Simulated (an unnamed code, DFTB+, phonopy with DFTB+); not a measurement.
# La3Al (Pm-3m): a ladder of cost for phonons

Wanted: phonons of La3Al (Pm-3m) from tight binding beside DFT, with their cost.

Calculated with the unnamed code; DFT PBEsol, scalar-relativistic, plane waves, PAW (first level).

### Step 1. Starting point

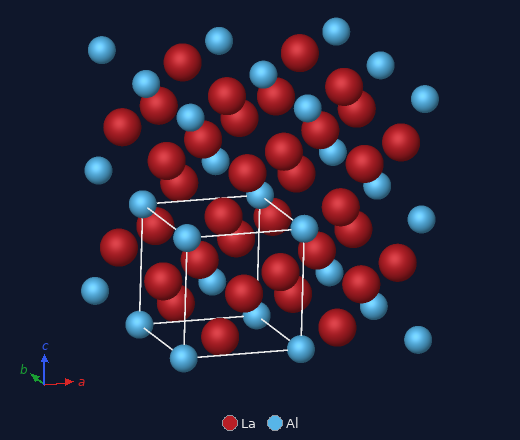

The cell as given, slightly off an axis (lanthanum red, aluminium blue). 2×2×2 cells are drawn. Some periodic images of atoms are drawn too.

### Step 2. A first look

A cheap run with smearing and empty bands tells whether the crystal has a gap, which sets the smearing width and the k meshes later on.

input.yaml reads:

```yaml
crystal:
  lattice:
    - [4.97745203, 0.0, 0.0]
    - [0.0, 4.97745203, 0.0]
    - [0.0, 0.0, 4.97745203]
  atoms:
    - { symbol: La, position: [0.0, 0.5, 0.5] }
    - { symbol: La, position: [0.5, 0.5, 0.0] }
    - { symbol: La, position: [0.5, 0.0, 0.5] }
    - { symbol: Al, position: [0.0, 0.0, 0.0] }
kpoints:
  mp_grid: { grid: [4, 4, 4] }
hamiltonian:
  xc: pbesol
scf:
  occupations: { method: gaussian, width: 0.1 }
output:
  forces: true
  stress: true
  eigenvalues: true
```

On the command line:

```bash
> dft run input.yaml --threads 2 --pin off --max-ram 5120MiB --backend cpu --events-out ev --progress --plain --runs-dir out
```

Numbers of over 12 decimals in the logs are rounded to 6 here.

Log:

```text
Engine: dft, x86_64-unknown-linux-gnu
Pseudopotentials: kind: paw
Pseudopotential: La, paw, valence charge 11, recommended cutoff 420 eV (normal), La.paw
Pseudopotential: Al, paw, valence charge 3, recommended cutoff 420 eV (normal), Al.paw
Functional definition: PBEsol
  exchange = pbesol_x
  correlation = pbesol_c
Crystal: 4 atoms, lattice volume = 123.317 Å³
Basis set: ecut = 420 eV, 2469 PW (Γ), exchange–correlation on 72×72×72 points (8 copies of the dense FFT grid, shifted against one another)
Bands: 22, of which v1, the nominal top of the filled ones, is band 18 counted from 1 (17 counted from 0)
Symmetry: 48 space group operations
Space group: Pm-3m (ITA 221), of the structure as read, at distance tolerance 5.0e-5 Å
k-points: 10 of 64
Non-local potential: La, projectors of the file, l = 0: 3, l = 1: 2, l = 2: 2, l = 3: 3
Non-local potential: Al, projectors of the file, l = 0: 2, l = 1: 2, l = 2: 1
[...]
E_closure    = 0.000000  (closes the sum)
  Σ components = -19009.073127   (vs F -19009.073127, Δ=0.00e0)
--- Forces (eV/Å), atoms counted from 1 ---
  atom   1  La     0.00000000    -0.00000000    -0.00000000
  atom   2  La     0.00000000    -0.00000000     0.00000000
  atom   3  La     0.00000000    -0.00000000    -0.00000000
  atom   4  Al    -0.00000000     0.00000000     0.00000000
  max |Σ_I F_I| component: 1.11e-29 eV/Å
--- Stress (GPa, compression-positive) ---
       -2.178674       0.000000       0.000000
        0.000000      -2.178674      -0.000000
        0.000000       0.000000      -2.178674
  P = ⅓ Tr σ = -2.1787 GPa (-21.787 kbar)
--- Band table (eV; the first three rows and the last of 10) ---
  k-point 0: bands = [... 14 lower, 9.6452, 9.6452, 9.7259, 9.7259, 9.7259, 11.5600, 11.5600, 11.5600]
  k-point 1: bands = [... 14 lower, 9.1908, 9.9033, 9.9494, 9.9494, 10.2730, 11.4632, 11.5042, 11.5042]
  k-point 2: bands = [... 14 lower, 9.4882, 10.0385, 10.0385, 10.1457, 11.2681, 11.6131, 11.8820, 11.9976]
  k-point 9: bands = [... 14 lower, 9.5572, 9.5572, 11.1037, 11.1037, 11.1037, 12.0047, 12.2322, 12.2322]
[key lines of the parts left out:]
SCF converged after 6 iterations
Free energy (F): -19009.073127 eV
Fermi energy:    10.713153 eV
```

Wall time 0.97 s (2 threads of Intel Xeon Platinum 8488C (Sapphire Rapids), shared host); peak memory 0.44 GiB; 1.8 s of CPU time.

Numbers from this step:

```
pressure          : -2.179 GPa
volume per atom   : 30.83 Å³
gap on the k-mesh : 0 eV
```

No gap opens on this mesh, so smearing is kept; the start stands at -2.2 GPa.

### Step 3. Relaxation

Harmonic phonons need atoms free of forces, and the cell at zero pressure is wanted, so the reference level first brings cell and atoms to rest.

input.yaml, as its differences from that of step 2:

```diff
@@ -11,3 +11,3 @@
 kpoints:
-  mp_grid: { grid: [4, 4, 4] }
+  mp_grid: { grid: [8, 8, 8] }
 hamiltonian:
@@ -20 +20,10 @@
   eigenvalues: true
+  write_density: true
+  write_potential: true
+  elf: true
+  volumetric_format: npy
+relax:
+  adjacent_minimum: "off"
+  f_tol: 0.005
+  max_steps: 80
+  cell: { stress_tol: 0.05 }
```

Log:

```text
[...]
Crystal: 4 atoms, lattice volume = 123.317 Å³
Basis set: ecut = 420 eV, 2469 PW (Γ), exchange–correlation on 72×72×72 points (8 copies of the dense FFT grid, shifted against one another)
Bands: 22, of which v1, the nominal top of the filled ones, is band 18 counted from 1 (17 counted from 0)
Symmetry: 48 space group operations
[...]
k-points: 35 of 512
[...]
SCF iter   1: F=—  HF=-19009.128699 eV  |F-HF|=—  |Δ(HF+E_count)|=         —  Δρ=4.89e-3  dr2=6.47e-2  ethr=1.77e-3  ⟨swp⟩=5.1  Hψ=3856  notcnv=0
[...]
SCF iter   6: F=-19009.112371 eV  HF=-19009.112371 eV  |F-HF|=1.57e-9  |Δ(HF+E_count)|=   7.07e-8  Δρ=4.47e-6  dr2=1.34e-8  ethr=2.78e-10  ⟨swp⟩=13.5  Hψ=6715  notcnv=0
SCF 1 converged in 6 iterations: F = -19009.112371 eV  dr2 = 1.34e-8
[...]
relax step   1: F+E_penalty+E_count = -19009.11237144 eV  Δ(F+E_penalty+E_count) = +0.000e0 eV  max|allowed force component| = 5.465e-30 eV/Å  Δτ_max = 0.0000 Å  P = -2.201 GPa  Ω = 123.317 Å³  (6 SCF iters, dr2 threshold 1.00e-7 eV, accepted)
[...]
relax step   2: F+E_penalty+E_count = -19009.16087158 eV  Δ(F+E_penalty+E_count) = -4.850e-2 eV  max|allowed force component| = 6.122e-31 eV/Å  Δτ_max = 0.0000 Å  P = +0.152 GPa  Ω = 116.188 Å³  energy of the carried Pulay correction = +3.982e-4 eV  (5 SCF iters, dr2 threshold 4.00e-7 eV, accepted)
[...]
relax step   4: F+E_penalty+E_count = -19009.16074703 eV  Δ(F+E_penalty+E_count) = +2.896e-4 eV  max|allowed force component| = 1.268e-30 eV/Å  Δτ_max = 0.0000 Å  P = -0.015 GPa  Ω = 116.624 Å³  stress off target by 1.51e-2 GPa  SCF on the basis re-selected at this cell (its energy is not comparable with the rows above)  (5 SCF iters)
basis re-selected at this cell: Δ(F+E_penalty+E_count) = +2.896e-4 eV, ΔP = -0.003 GPa vs the last step (what re-selecting the basis moved, of the pressure what is left beyond the Pulay correction that the steps carried, after the strain that the cell walked since its last selection, with what the two solves' SCF thresholds leave and, on support functions, any second-order correction that the steps lacked; it is no m [...]
SCF converged after 5 iterations
Free energy (F): -19009.160747 eV
[...]
Internal energy: -19009.127559 eV  (E = F + TS)
E sigma→0 (E₀):  -19009.144153 eV
Entropy (-TS):   -0.033188 eV (-8.297 meV/atom)
Fermi energy:    11.460679 eV
[...]
--- Stress (GPa, compression-positive) ---
       -0.015062      -0.000000       0.000000
       -0.000000      -0.015062      -0.000000
        0.000000      -0.000000      -0.015062
  P = ⅓ Tr σ = -0.0151 GPa (-0.151 kbar)
--- Band table (eV; the first three rows and the last of 35) ---
  k-point 0: bands = [... 14 lower, 10.2571, 10.2571, 10.3377, 10.3377, 10.3377, 12.3217, 12.3217, 12.3217]
  k-point 1: bands = [... 14 lower, 10.1780, 10.3882, 10.4255, 10.4255, 10.4351, 12.2206, 12.2634, 12.2634]
  k-point 2: bands = [... 14 lower, 9.8320, 10.5259, 10.6037, 10.6037, 10.9319, 12.2155, 12.2499, 12.2499]
  k-point 34: bands = [... 14 lower, 10.2792, 10.2792, 11.9062, 11.9062, 11.9062, 12.7817, 12.9936, 12.9936]
--- Relaxed structure (3 steps of the walk, 3 accepted, 1 SCFs on fresh bases) ---
  F+E_penalty+E_count = -19009.16074703 eV   max|allowed force component| = 1.268e-30 eV/Å   (the final SCF, on the basis selected at the relaxed cell)
  cell:  # Å, volume = 116.6239 Å³
    - [4.885727, 0, 0]
    - [0, 4.885727, 0.0]
    - [0, 0.0, 4.885727]
  atoms:
    - { symbol: La, position: [0, 0.5, 0.5] }
    - { symbol: La, position: [0.5, 0.5, 0] }
    - { symbol: La, position: [0.5, 0, 0.5] }
    - { symbol: Al, position: [0, 0, 0] }
```

Run time: 12 s. Hardware: 2 threads; peak memory 0.52 GiB.

The steps of the relaxation:

| step | energy less that of the first step (eV) | largest force component (eV/Å) | pressure (GPa) | volume (Å³) |
| --- | --- | --- | --- | --- |
| 1 | 0.0000 | 0.0000 | -2.20 | 123.32 |
| 2 | -0.0485 | 0.0000 | 0.15 | 116.19 |
| 3 | -0.0487 | 0.0000 | -0.01 | 116.62 |
| 4* | -0.0484 | 0.0000 | -0.02 | 116.62 |

Relaxation steps marked * repeat the geometry before them on a plane-wave basis chosen anew for their cell, so energy and pressure can jump there.

Forces are held to the 48 operations that the run works with; a distortion that breaks them can't arise in this run.

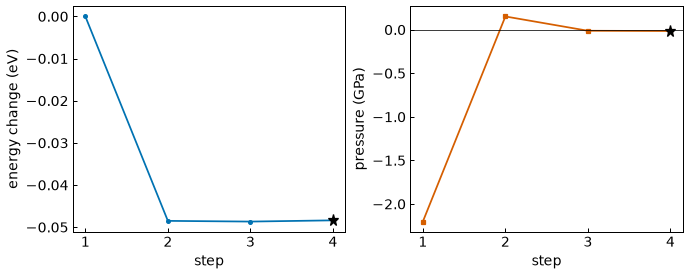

Energy and pressure along the relaxation. Stars mark steps on a basis chosen anew.

| conventional cell, symmetrised | before | after | change |
| --- | --- | --- | --- |
| a (Å) | 4.977 | 4.886 | -1.8 % |
| b (Å) | 4.977 | 4.886 | -1.8 % |
| c (Å) | 4.977 | 4.886 | -1.8 % |
| volume (Å³/atom) | 30.83 | 29.16 | -5.4 % |

Final coordinates:

```xyz
4
Lattice="4.8857 0.0000 0.0000 0.0000 4.8857 0.0000 0.0000 0.0000 4.8857" Properties=species:S:1:pos:R:3 pbc="T T T"
La    0.0000    2.4429    2.4429
La    2.4429    2.4429    0.0000
La    2.4429    0.0000    2.4429
Al    0.0000    0.0000    0.0000
```

Numbers from this step:

```
pressure        : -0.01506 GPa
volume per atom : 29.16 Å³
```

### Step 4. Tight relaxation

Linear response wants forces and stress near zero, so the relaxation is tightened. Mesh or smearing change with it, which can move the cell a little.

input.yaml reads:

```yaml
crystal:
  lattice:
    - [4.8857267525, 0.0, 0.0]
    - [0.0, 4.8857267525, 0.0]
    - [0.0, 0.0, 4.8857267525]
  atoms:
    - { symbol: La, position: [0.0, 0.5, 0.5] }
    - { symbol: La, position: [0.5, 0.5, 0.0] }
    - { symbol: La, position: [0.5, 0.0, 0.5] }
    - { symbol: Al, position: [0.0, 0.0, 0.0] }
kpoints:
  mp_grid: { grid: [8, 8, 8] }
hamiltonian:
  xc: pbesol
scf:
  occupations: { method: methfessel_paxton, width: 0.15 }
output:
  forces: true
  stress: true
  eigenvalues: true
relax:
  adjacent_minimum: "off"
  f_tol: 0.001
  max_steps: 60
  cell: { stress_tol: 0.01 }
```

Log:

```text
[...]
Crystal: 4 atoms, lattice volume = 116.624 Å³
Basis set: ecut = 420 eV, 2301 PW (Γ), exchange–correlation on 72×72×72 points (8 copies of the dense FFT grid, shifted against one another)
Bands: 22, of which v1, the nominal top of the filled ones, is band 18 counted from 1 (17 counted from 0)
Symmetry: 48 space group operations
[...]
k-points: 35 of 512
[...]
SCF iter   1: F=—  HF=-19009.163014 eV  |F-HF|=—  |Δ(HF+E_count)|=         —  Δρ=5.04e-3  dr2=6.49e-2  ethr=1.77e-3  ⟨swp⟩=5.0  Hψ=3865  notcnv=0
[...]
SCF iter   6: F=-19009.146565 eV  HF=-19009.146565 eV  |F-HF|=1.26e-9  |Δ(HF+E_count)|=   9.63e-8  S|Δr|=    0.00e0  Δρ=3.57e-6  dr2=1.07e-8  ethr=2.78e-10  ⟨swp⟩=8.9  Hψ=3898  notcnv=0
SCF 1 converged in 6 iterations: F = -19009.146565 eV  dr2 = 1.07e-8
[...]
relax step   1: F+E_penalty+E_count = -19009.14656455 eV  Δ(F+E_penalty+E_count) = +0.000e0 eV  max|allowed force component| = 6.516e-30 eV/Å  Δτ_max = 0.0000 Å  P = -0.037 GPa  Ω = 116.624 Å³  (6 SCF iters, dr2 threshold 1.00e-7 eV, accepted)
[...]
relax step   2: F+E_penalty+E_count = -19009.14658224 eV  Δ(F+E_penalty+E_count) = -1.769e-5 eV  max|allowed force component| = 2.562e-30 eV/Å  Δτ_max = 0.0000 Å  P = +0.006 GPa  Ω = 116.511 Å³  energy of the carried Pulay correction = +6.610e-6 eV  (4 SCF iters, dr2 threshold 3.39e-9 eV, accepted)
[...]
relax step   3: F+E_penalty+E_count = -19009.14657612 eV  Δ(F+E_penalty+E_count) = +6.120e-6 eV  max|allowed force component| = 1.551e-30 eV/Å  Δτ_max = 0.0000 Å  P = +0.005 GPa  Ω = 116.511 Å³  stress off target by 5.42e-3 GPa  SCF on the basis re-selected at this cell (its energy is not comparable with the rows above)  (5 SCF iters)
[...]
SCF converged after 5 iterations
Stability not checked: this state was not tested for a lower state beside it, because cold or Methfessel-Paxton smearing, or corrected tetrahedra, fill the levels in a way that the test cannot read (fill_not_monotonic; see scf.lower_state_search)
Free energy (F): -19009.146576 eV
[...]
Internal energy: -19009.137265 eV  (E = F + TS)
E sigma→0 (E₀):  -19009.144248 eV
Entropy (-TS):   -0.009311 eV (-2.328 meV/atom)
Fermi energy:    11.475268 eV
[...]
--- Stress (GPa, compression-positive) ---
        0.005418      -0.000000       0.000000
       -0.000000       0.005418       0.000000
        0.000000       0.000000       0.005418
  P = ⅓ Tr σ = 0.0054 GPa (0.054 kbar)
--- Band table (eV; the first three rows and the last of 35) ---
  k-point 0: bands = [... 14 lower, 10.2684, 10.2684, 10.3484, 10.3484, 10.3484, 12.3350, 12.3350, 12.3350]
  k-point 1: bands = [... 14 lower, 10.1895, 10.3989, 10.4365, 10.4365, 10.4466, 12.2339, 12.2765, 12.2765]
  k-point 2: bands = [... 14 lower, 9.8437, 10.5368, 10.6153, 10.6153, 10.9440, 12.2288, 12.2629, 12.2629]
  k-point 34: bands = [... 14 lower, 10.2917, 10.2917, 11.9204, 11.9204, 11.9204, 12.7938, 13.0072, 13.0072]
--- Relaxed structure (2 steps of the walk, 2 accepted, 1 SCFs on fresh bases) ---
[...]
cell:  # Å, volume = 116.5110 Å³
    - [4.884149, 0, 0]
    - [0, 4.884149, 0.0]
    - [0, 0.0, 4.884149]
  atoms:
    - { symbol: La, position: [0, 0.5, 0.5] }
    - { symbol: La, position: [0.5, 0.5, 0] }
    - { symbol: La, position: [0.5, 0, 0.5] }
    - { symbol: Al, position: [0, 0, 0] }
```

Elapsed: 8.2 s, on 2 threads; peak memory 0.5 GiB.

Little changed from the start: no atom moved by 0.005 Å and no cell edge by 0.1 %.

Numbers from this step:

| Item | Value |
| --- | --- |
| pressure | 0.005418 GPa |
| volume per atom | 29.13 Å³ |

The pressure is down to 0.005 GPa, small enough for phonons.

(Continued in part 2 of 3.)

[Host names and launcher messages were left out of these logs when they were recorded.]

[Logs are printed without paths, hosts, clocks, repeated set-up lines and the standing remarks that a program may print on its own settings, such as how far it seeks lower states.]

[Hosts, paths, dates, database ids (printed as entryN), source tags and the programs' standing remarks are cut or masked in the printed files.]
